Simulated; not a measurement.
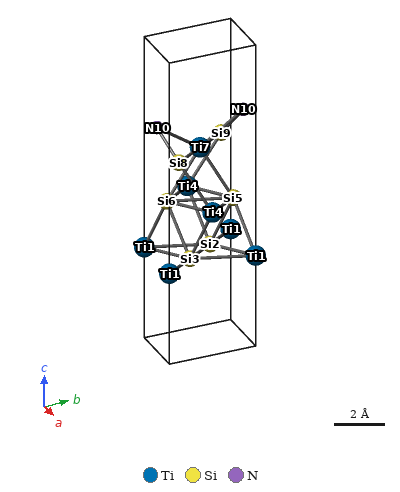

**Figure 1.** The starting structure (ball-and-stick view of the cell of the calculation, with the vacuum cut short, seen slightly off an axis; atoms are numbered from 1 in the order of the input). An atom can appear more than once, as a periodic image.

**Run report: Ti3Si6N, geometry relaxation (part 1 of 2)**

System: Ti3Si6N (slab, 10 atoms in the cell).
Method: DFT PBE+D3(BJ), scalar-relativistic, plane waves, PAW, no spin polarisation.

The structure derives from an entry of the Crystallography Open Database. The input holds or restrains some coordinates. Forces given for the steps count only the free coordinates. It belongs to a series of runs on one base structure; here: N over the place (0/4, 2/4) of the surface cell, its height relaxed. Figures and captions count atoms from 1; the log counts them from 0 in places.

The program's output:
```
Engine: dft, aarch64-unknown-linux-gnu
Pseudopotentials: kind: paw
Pseudopotential: Ti, paw, valence charge 12, recommended cutoff 420 eV (normal), Ti.paw
Pseudopotential: Si, paw, valence charge 4, recommended cutoff 420 eV (normal), Si.paw
Pseudopotential: N, paw, valence charge 5, recommended cutoff 420 eV (normal), N.paw
Functional definition: PBE
  parameter kappa = 0.804
  parameter beta = 0.06672455060314922
  exchange = pbe_x(kappa = kappa, mu = beta*pi^2/3)
  correlation = pbe_c(beta = beta)
Crystal: 10 atoms, lattice volume = 447.039 Å³
Basis set: ecut = 420 eV, 8691 PW (Γ), exchange–correlation on 64×64×320 points (8 copies of the dense FFT grid, shifted against one another)
Bands: 43, of which v1, the nominal top of the filled ones, is band 33 counted from 1 (32 counted from 0)
Symmetry: 2 space group operations
Space group: P2 (ITA 3), of the structure as read, at distance tolerance 7.6e-5 Å
k-points: 25 of 49
Non-local potential: Ti, projectors of the file, l = 0: 3, l = 1: 2, l = 2: 3, l = 3: 1
Non-local potential: Si, projectors of the file, l = 0: 2, l = 1: 2, l = 2: 2
Non-local potential: N, projectors of the file, l = 0: 2, l = 1: 2, l = 2: 1
PAW form: soft (Blöchl's): semilocal exchange-correlation on the pseudo side does not see the compensation charge
PAW one-centre angular grid: Ti, 590 points (default); XC on 64 Gauss nodes
PAW one-centre angular grid: Si, 110 points (default); XC on 64 Gauss nodes
PAW one-centre angular grid: N, 110 points (default); XC on 64 Gauss nodes
Initial density: superposition of atomic densities (neutral atoms: chi_scale 0, normalization atom), corrected by the library's trained network
Initial wavefunctions: pseudopotential atomic-orbital guess
Functional: x = pbe(κ = 0.804, μ = 0.2195149727645171), c = pbe(β = 0.06672455060314922)
SCF iter   1: F=—  HF=-11702.520398 eV  |F-HF|=—  |Δ(HF+E_count)|=         —  Δρ=1.05e-2  dr2=4.87e0  ethr=1.77e-3  p=-0.074 e·Å  D=-3.00e-2 V/Å  ΔV_dip=0.70 eV  dr2_dipole=1.46e0  V_vac-E_F(+/−)=4.92/4.23 eV  ⟨swp⟩=8.9  Hψ=5819  notcnv=0
efield: sawtooth ramp at fractional position 0.9649 (placed from the atoms, in the widest stretch of the axis that holds none; the zero of the levels goes with the place), width 0.0400; the density the first Hamiltonian is built on has a dipole p = -0.074 e·Å; the dipole correction subtracts the counter field D = -3.00e-2 V/Å, which shifts the + side's vacuum level by +0.70 eV against the − side's; the planar-averaged density in the ramp window peaks in size at 4.6e-6 e/Å³
preconditioner: auto → LDOS  [metal: Δε(μ)=0.012 eV  Ē_g=6.303 eV  σ=0.100 eV  W_gap=0.07  n_scr=68 (ndim 8)  ℏωp=11.2 eV  f_vac=0.617  D(μ)=5.80/eV (n_scr^D=10)  β→1.0]
SCF iter   2: F=—  HF=-11702.393092 eV  |F-HF|=—  |Δ(HF+E_count)|=   1.27e-1  Δρ=3.73e-3  dr2=4.12e-1  ethr=1.77e-3  p=-0.160 e·Å  D=-6.46e-2 V/Å  ΔV_dip=1.50 eV  dr2_dipole=1.23e-1  V_vac-E_F(+/−)=5.24/3.74 eV  ⟨swp⟩=2.2  Hψ=1435  notcnv=0  defer=88
SCF iter   3: F=—  HF=-11702.381218 eV  |F-HF|=—  |Δ(HF+E_count)|=   1.19e-2  Δρ=1.04e-3  dr2=2.49e-2  ethr=6.34e-4  p=-0.138 e·Å  D=-5.60e-2 V/Å  ΔV_dip=1.30 eV  dr2_dipole=5.90e-3  V_vac-E_F(+/−)=5.16/3.86 eV  ⟨swp⟩=2.0  Hψ=1076  notcnv=0  defer=88
SCF iter   4: F=—  HF=-11702.381072 eV  |F-HF|=—  |Δ(HF+E_count)|=   1.46e-4  Δρ=3.18e-4  dr2=2.11e-3  ethr=3.84e-5  p=-0.140 e·Å  D=-5.67e-2 V/Å  ΔV_dip=1.32 eV  dr2_dipole=3.48e-4  V_vac-E_F(+/−)=5.18/3.86 eV  ⟨swp⟩=1.9  Hψ=1349  notcnv=0  defer=88
SCF iter   5: F=—  HF=-11702.381130 eV  |F-HF|=—  |Δ(HF+E_count)|=   5.83e-5  Δρ=7.90e-5  dr2=7.51e-5  ethr=3.24e-6  p=-0.140 e·Å  D=-5.67e-2 V/Å  ΔV_dip=1.32 eV  dr2_dipole=1.58e-5  V_vac-E_F(+/−)=5.18/3.86 eV  ⟨swp⟩=1.9  Hψ=1418  notcnv=0  defer=88
SCF iter   6: F=—  HF=-11702.381151 eV  |F-HF|=—  |Δ(HF+E_count)|=   2.08e-5  Δρ=4.89e-5  dr2=1.56e-5  ethr=1.54e-8  p=-0.139 e·Å  D=-5.64e-2 V/Å  ΔV_dip=1.31 eV  dr2_dipole=8.02e-7  V_vac-E_F(+/−)=5.18/3.87 eV  ⟨swp⟩=27.4  Hψ=13727  notcnv=0
iter 7 did not close the SCF: its close was put off until two iterations running show no level that it waits for move by more than its bar (scf_convergence_deferred on its scf_iter line)
SCF iter   7: F=-11702.381152 eV  HF=-11702.381152 eV  |F-HF|=1.41e-7  |Δ(HF+E_count)|=   9.43e-7  Δρ=1.38e-5  dr2=1.44e-6  ethr=1.54e-8  p=-0.139 e·Å  D=-5.62e-2 V/Å  ΔV_dip=1.31 eV  dr2_dipole=2.38e-8  V_vac-E_F(+/−)=5.18/3.87 eV  ⟨swp⟩=17.0  Hψ=11769  notcnv=0
SCF iter   8: F=-11702.381153 eV  HF=-11702.381153 eV  |F-HF|=2.51e-8  |Δ(HF+E_count)|=   8.31e-7  Δρ=4.67e-6  dr2=1.70e-7  ethr=2.21e-9  p=-0.139 e·Å  D=-5.62e-2 V/Å  ΔV_dip=1.31 eV  dr2_dipole=2.65e-8  V_vac-E_F(+/−)=5.18/3.87 eV  ⟨swp⟩=11.9  Hψ=9497  notcnv=0
SCF 1 converged in 8 iterations: F = -11702.381153 eV  dr2 = 1.70e-7
  greatest PAW one-centre occupation: 0.999 electrons in one spin orbital (limit 2), on the Ti atom at site 3 (counted from 0), in its partial waves of l = 0
relax step   1: F+E_penalty+E_count = -11702.38115275 eV  Δ(F+E_penalty+E_count) = +0.000e0 eV  max|allowed force component| = 2.693e0 eV/Å  Δτ_max = 0.0000 Å  (8 SCF iters, dr2 threshold 1.00e-5 eV, accepted)
Initial density: handed on by an earlier stage of this run
Initial wavefunctions: those handed on with the density
iter 1 solved again at ethr=1.04e-4 eV; its pass at ethr=3.10e-3 eV (dr2=6.78e-2 eV) is discarded
SCF iter   1: F=—  HF=-11702.555405 eV  |F-HF|=—  |Δ(HF+E_count)|=         —  Δρ=3.88e-3  dr2=6.70e-2  ethr=1.04e-4  p=-0.139 e·Å  D=-5.62e-2 V/Å  ΔV_dip=1.31 eV  dr2_dipole=8.03e-4  V_vac-E_F(+/−)=5.17/3.87 eV  ⟨swp⟩=2.0  Hψ=3380  notcnv=0  defer=83
efield: sawtooth ramp at fractional position 0.9649 (handed on by an earlier solve), width 0.0400; the density the first Hamiltonian is built on has a dipole p = -0.139 e·Å; the dipole correction subtracts the counter field D = -5.62e-2 V/Å, which shifts the + side's vacuum level by +1.31 eV against the − side's; the planar-averaged density in the ramp window peaks in size at 1.1e-6 e/Å³
preconditioner: auto → LDOS  [metal: Δε(μ)=0.014 eV  Ē_g=6.376 eV  σ=0.100 eV  W_gap=0.08  n_scr=68 (ndim 8)  ℏωp=11.2 eV  f_vac=0.617  D(μ)=7.49/eV (n_scr^D=50)  β→1.0]
SCF iter   2: F=—  HF=-11702.540737 eV  |F-HF|=—  |Δ(HF+E_count)|=   1.47e-2  Δρ=1.93e-3  dr2=1.56e-2  ethr=1.03e-4  p=-0.117 e·Å  D=-4.73e-2 V/Å  ΔV_dip=1.10 eV  dr2_dipole=1.19e-7  V_vac-E_F(+/−)=4.97/3.87 eV  ⟨swp⟩=2.2  Hψ=1689  notcnv=0  defer=83
SCF iter   3: F=—  HF=-11702.538001 eV  |F-HF|=—  |Δ(HF+E_count)|=   2.74e-3  Δρ=2.05e-4  dr2=4.19e-4  ethr=2.40e-5  p=-0.123 e·Å  D=-4.96e-2 V/Å  ΔV_dip=1.15 eV  dr2_dipole=1.81e-5  V_vac-E_F(+/−)=5.02/3.87 eV  ⟨swp⟩=2.0  Hψ=1570  notcnv=0  defer=83
SCF iter   4: F=-11702.537895 eV  HF=-11702.537933 eV  |F-HF|=3.79e-5  |Δ(HF+E_count)|=   6.77e-5  Δρ=8.11e-5  dr2=6.81e-5  ethr=1.54e-7  p=-0.121 e·Å  D=-4.90e-2 V/Å  ΔV_dip=1.14 eV  dr2_dipole=5.02e-6  V_vac-E_F(+/−)=5.01/3.87 eV  ⟨swp⟩=24.5  Hψ=13431  notcnv=0
SCF 2 converged in 4 iterations: F = -11702.537895 eV  dr2 = 6.81e-5
relax step   2: F+E_penalty+E_count = -11702.53789511 eV  Δ(F+E_penalty+E_count) = -1.567e-1 eV  max|allowed force component| = 1.762e0 eV/Å  Δτ_max = 0.0699 Å  (4 SCF iters, dr2 threshold 1.00e-4 eV, accepted)
iter 1 solved again at ethr=3.41e-4 eV; its pass at ethr=3.10e-3 eV (dr2=2.21e-1 eV) is discarded
SCF iter   1: F=—  HF=-11702.697173 eV  |F-HF|=—  |Δ(HF+E_count)|=         —  Δρ=6.96e-3  dr2=2.24e-1  ethr=3.41e-4  p=-0.121 e·Å  D=-4.90e-2 V/Å  ΔV_dip=1.14 eV  dr2_dipole=4.09e-3  V_vac-E_F(+/−)=5.00/3.86 eV  ⟨swp⟩=2.0  Hψ=3753  notcnv=0  defer=81
efield: sawtooth ramp at fractional position 0.9649 (handed on by an earlier solve), width 0.0400; the density the first Hamiltonian is built on has a dipole p = -0.121 e·Å; the dipole correction subtracts the counter field D = -4.90e-2 V/Å, which shifts the + side's vacuum level by +1.14 eV against the − side's; the planar-averaged density in the ramp window peaks in size at 1.1e-6 e/Å³
preconditioner: auto → LDOS  [metal: Δε(μ)=0.020 eV  Ē_g=6.492 eV  σ=0.100 eV  W_gap=0.11  n_scr=68 (ndim 8)  ℏωp=11.2 eV  f_vac=0.619  D(μ)=6.92/eV (n_scr^D=42)  β→1.0]
SCF iter   2: F=—  HF=-11702.660071 eV  |F-HF|=—  |Δ(HF+E_count)|=   3.71e-2  Δρ=4.68e-3  dr2=1.08e-1  ethr=3.41e-4  p=-0.075 e·Å  D=-3.03e-2 V/Å  ΔV_dip=0.70 eV  dr2_dipole=2.04e-6  V_vac-E_F(+/−)=4.57/3.87 eV  ⟨swp⟩=3.0  Hψ=2194  notcnv=0  defer=81
SCF iter   3: F=—  HF=-11702.634678 eV  |F-HF|=—  |Δ(HF+E_count)|=   2.54e-2  Δρ=3.12e-4  dr2=9.94e-4  ethr=1.66e-4  p=-0.090 e·Å  D=-3.63e-2 V/Å  ΔV_dip=0.84 eV  dr2_dipole=1.00e-5  V_vac-E_F(+/−)=4.71/3.86 eV  ⟨swp⟩=2.0  Hψ=1850  notcnv=0  defer=81
SCF iter   4: F=—  HF=-11702.634595 eV  |F-HF|=—  |Δ(HF+E_count)|=   8.28e-5  Δρ=1.42e-4  dr2=1.70e-4  ethr=1.53e-6  p=-0.088 e·Å  D=-3.56e-2 V/Å  ΔV_dip=0.83 eV  dr2_dipole=3.05e-7  V_vac-E_F(+/−)=4.69/3.86 eV  ⟨swp⟩=3.3  Hψ=2131  notcnv=0  defer=80
SCF iter   5: F=-11702.634582 eV  HF=-11702.634584 eV  |F-HF|=2.71e-6  |Δ(HF+E_count)|=   1.12e-5  Δρ=4.25e-5  dr2=1.39e-5  ethr=1.54e-7  p=-0.088 e·Å  D=-3.55e-2 V/Å  ΔV_dip=0.83 eV  dr2_dipole=6.69e-7  V_vac-E_F(+/−)=4.68/3.86 eV  ⟨swp⟩=25.3  Hψ=12443  notcnv=0
SCF 3 converged in 5 iterations: F = -11702.634582 eV  dr2 = 1.39e-5
relax step   3: F+E_penalty+E_count = -11702.63458161 eV  Δ(F+E_penalty+E_count) = -9.669e-2 eV  max|allowed force component| = 2.821e-1 eV/Å  Δτ_max = 0.1232 Å  (5 SCF iters, dr2 threshold 1.00e-4 eV, accepted)
SCF iter   1: F=—  HF=-11702.637716 eV  |F-HF|=—  |Δ(HF+E_count)|=         —  Δρ=8.78e-4  dr2=3.67e-3  ethr=5.69e-5  p=-0.088 e·Å  D=-3.55e-2 V/Å  ΔV_dip=0.83 eV  dr2_dipole=1.04e-4  V_vac-E_F(+/−)=4.68/3.86 eV  ⟨swp⟩=2.0  Hψ=2148  notcnv=0  defer=13
efield: sawtooth ramp at fractional position 0.9649 (handed on by an earlier solve), width 0.0400; the density the first Hamiltonian is built on has a dipole p = -0.088 e·Å; the dipole correction subtracts the counter field D = -3.55e-2 V/Å, which shifts the + side's vacuum level by +0.83 eV against the − side's; the planar-averaged density in the ramp window peaks in size at 1.1e-6 e/Å³
preconditioner: auto → LDOS  [metal: Δε(μ)=0.028 eV  Ē_g=6.431 eV  σ=0.100 eV  W_gap=0.16  n_scr=68 (ndim 8)  ℏωp=11.2 eV  f_vac=0.619  D(μ)=6.73/eV (n_scr^D=42)  β→1.0]
SCF iter   2: F=—  HF=-11702.637236 eV  |F-HF|=—  |Δ(HF+E_count)|=   4.80e-4  Δρ=6.37e-4  dr2=2.14e-3  ethr=5.64e-6  p=-0.094 e·Å  D=-3.78e-2 V/Å  ΔV_dip=0.88 eV  dr2_dipole=7.89e-7  V_vac-E_F(+/−)=4.74/3.86 eV  ⟨swp⟩=3.0  Hψ=2075  notcnv=0  defer=15
SCF iter   3: F=—  HF=-11702.636723 eV  |F-HF|=—  |Δ(HF+E_count)|=   5.13e-4  Δρ=4.47e-5  dr2=1.61e-5  ethr=3.30e-6  p=-0.091 e·Å  D=-3.70e-2 V/Å  ΔV_dip=0.86 eV  dr2_dipole=1.25e-7  V_vac-E_F(+/−)=4.72/3.86 eV  ⟨swp⟩=2.0  Hψ=1504  notcnv=0  defer=15
iter 4 did not close the SCF: its close was put off until two iterations running show no level that it waits for move by more than its bar (scf_convergence_deferred on its scf_iter line)
SCF iter   4: F=-11702.636718 eV  HF=-11702.636721 eV  |F-HF|=2.85e-6  |Δ(HF+E_count)|=   1.76e-6  Δρ=2.02e-5  dr2=4.44e-6  ethr=7.65e-9  p=-0.092 e·Å  D=-3.71e-2 V/Å  ΔV_dip=0.86 eV  dr2_dipole=1.59e-7  V_vac-E_F(+/−)=4.72/3.86 eV  ⟨swp⟩=22.7  Hψ=12962  notcnv=0
SCF iter   5: F=-11702.636721 eV  HF=-11702.636721 eV  |F-HF|=2.35e-7  |Δ(HF+E_count)|=   3.37e-8  Δρ=8.78e-6  dr2=5.96e-7  ethr=6.84e-9  p=-0.092 e·Å  D=-3.71e-2 V/Å  ΔV_dip=0.86 eV  dr2_dipole=8.99e-9  V_vac-E_F(+/−)=4.72/3.86 eV  ⟨swp⟩=11.5  Hψ=9266  notcnv=0
SCF 4 converged in 5 iterations: F = -11702.636721 eV  dr2 = 5.96e-7
relax step   4: F+E_penalty+E_count = -11702.63672110 eV  Δ(F+E_penalty+E_count) = -2.139e-3 eV  max|allowed force component| = 1.078e-2 eV/Å  Δτ_max = 0.0158 Å  (5 SCF iters, dr2 threshold 4.97e-6 eV, accepted)
iter 1 solved again at ethr=9.36e-10 eV; its pass at ethr=3.10e-3 eV (dr2=6.08e-7 eV) is discarded
SCF iter   1: F=—  HF=-11702.636691 eV  |F-HF|=—  |Δ(HF+E_count)|=         —  Δρ=8.87e-6  dr2=6.08e-7  ethr=9.36e-10  p=-0.092 e·Å  D=-3.71e-2 V/Å  ΔV_dip=0.86 eV  dr2_dipole=1.02e-8  V_vac-E_F(+/−)=4.72/3.86 eV  ⟨swp⟩=1.0  Hψ=2750  notcnv=0
efield: sawtooth ramp at fractional position 0.9649 (handed on by an earlier solve), width 0.0400; the density the first Hamiltonian is built on has a dipole p = -0.092 e·Å; the dipole correction subtracts the counter field D = -3.71e-2 V/Å, which shifts the + side's vacuum level by +0.86 eV against the − side's; the planar-averaged density in the ramp window peaks in size at 1.1e-6 e/Å³
preconditioner: auto → LDOS  [metal: Δε(μ)=0.031 eV  Ē_g=6.436 eV  σ=0.100 eV  W_gap=0.17  n_scr=68 (ndim 8)  ℏωp=11.2 eV  f_vac=0.619  D(μ)=6.77/eV (n_scr^D=42)  β→1.0]
SCF iter   2: F=—  HF=-11702.636721 eV  |F-HF|=—  |Δ(HF+E_count)|=   3.09e-5  Δρ=7.95e-6  dr2=8.46e-7  ethr=9.36e-10  p=-0.092 e·Å  D=-3.71e-2 V/Å  ΔV_dip=0.86 eV  dr2_dipole=2.54e-8  V_vac-E_F(+/−)=4.72/3.86 eV  ⟨swp⟩=2.0  Hψ=1741  notcnv=0
SCF iter   3: F=-11702.636721 eV  HF=-11702.636721 eV  |F-HF|=8.96e-9  |Δ(HF+E_count)|=   4.56e-9  Δρ=1.03e-6  dr2=8.19e-9  ethr=1.54e-10  p=-0.092 e·Å  D=-3.71e-2 V/Å  ΔV_dip=0.86 eV  dr2_dipole=4.91e-10  V_vac-E_F(+/−)=4.72/3.86 eV  ⟨swp⟩=11.0  Hψ=9281  notcnv=0
SCF 5 converged in 3 iterations: F = -11702.636721 eV  dr2 = 8.19e-9
relax step   5: F+E_penalty+E_count = -11702.63672143 eV  Δ(F+E_penalty+E_count) = -3.297e-7 eV  max|allowed force component| = 1.034e-2 eV/Å  Δτ_max = 0.0000 Å  (3 SCF iters, accepted)
```

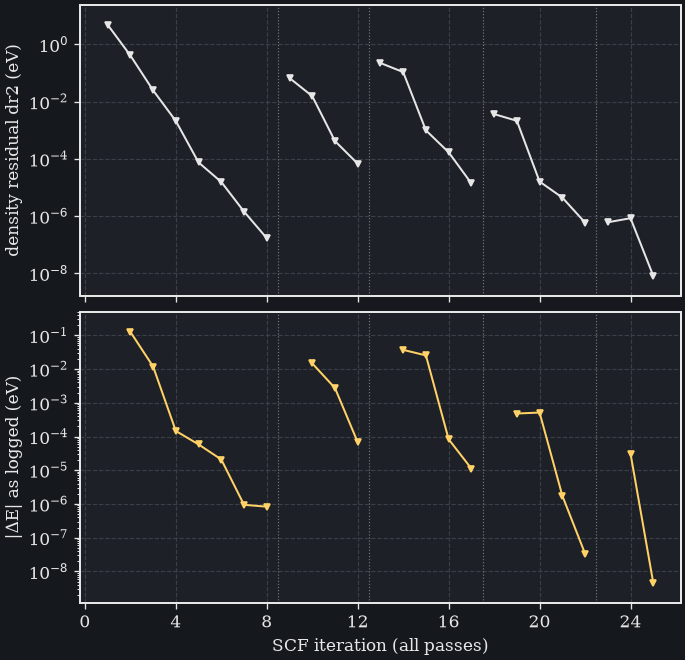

**Figure 2.** Convergence of the self-consistent field: density residual dr2 and size of the energy change against the SCF iteration. The dotted lines part the SCF passes of the relaxation: geometry steps, rejected trials and re-solves on a re-selected basis. The 5 passes take 3 to 8 iterations each, 25 in all.

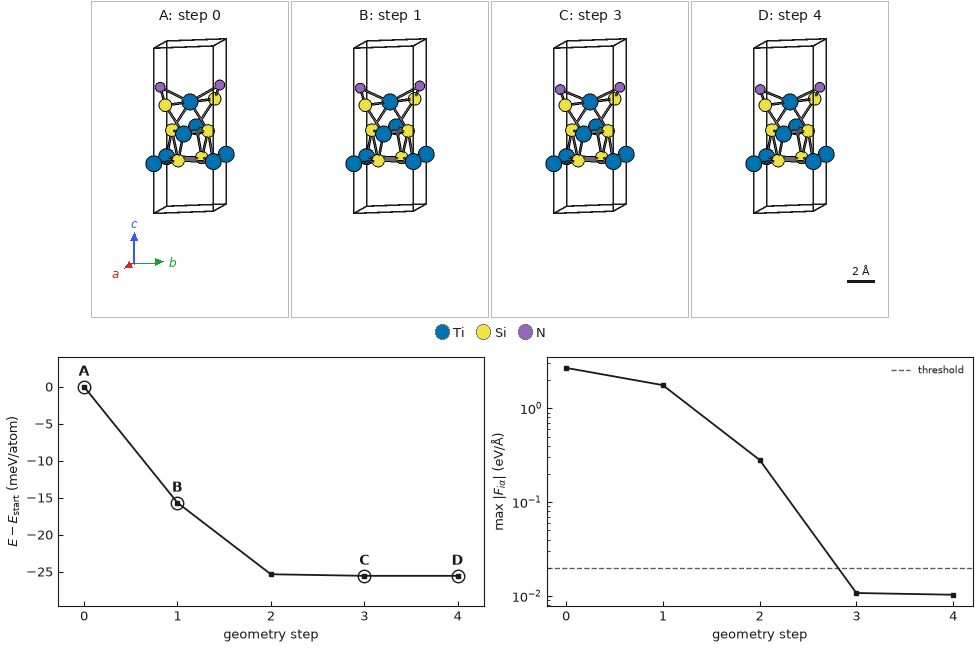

**Figure 3.** Frames of the restrained relaxation (ball-and-stick view of the cell of the calculation, with the vacuum cut short, seen slightly off an axis) above the curves, on which the letters mark them (the first geometry is step 0 here and step 1 in the log).

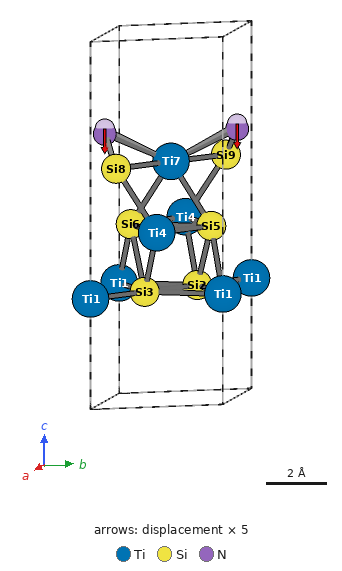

**Figure 4.** Start (faint) and end (solid) with the displacements as red arrows, magnified 5 times (ball-and-stick view of the cell of the calculation, with the vacuum cut short, seen slightly off an axis). N10 moves most: 0.18 Å. Si and Ti stay in place. The cell stays as it was. Distances before and after: Si8–N10 1.825 → 1.713 Å, Ti7–N10 2.640 → 2.565 Å. Among the angles that change: Si8–N10–Si9 96.9° → 105.7°, Ti7–N10–Ti7 125.9° → 133.0°, Ti7–N10–Si9 73.4° → 77.1°. The energy falls by 25.6 meV per atom in 4 geometry steps. Largest force component: 2.7 eV/Å at the start, 0.01 eV/Å at the end. (Atoms are counted from 1 in the order of the input.)

Run time: the PBE+D3(BJ) relaxation behind this (10 atoms in its input) took 5.4 min on one thread of Arm Neoverse V2, with a peak memory of 0.79 GiB. Launch command: `dft run input.yaml --threads 1 --pin off --max-ram 2560MiB --backend cpu --events-out ev --progress --plain --runs-dir out`. The host was shared with other jobs. The program was a development build.
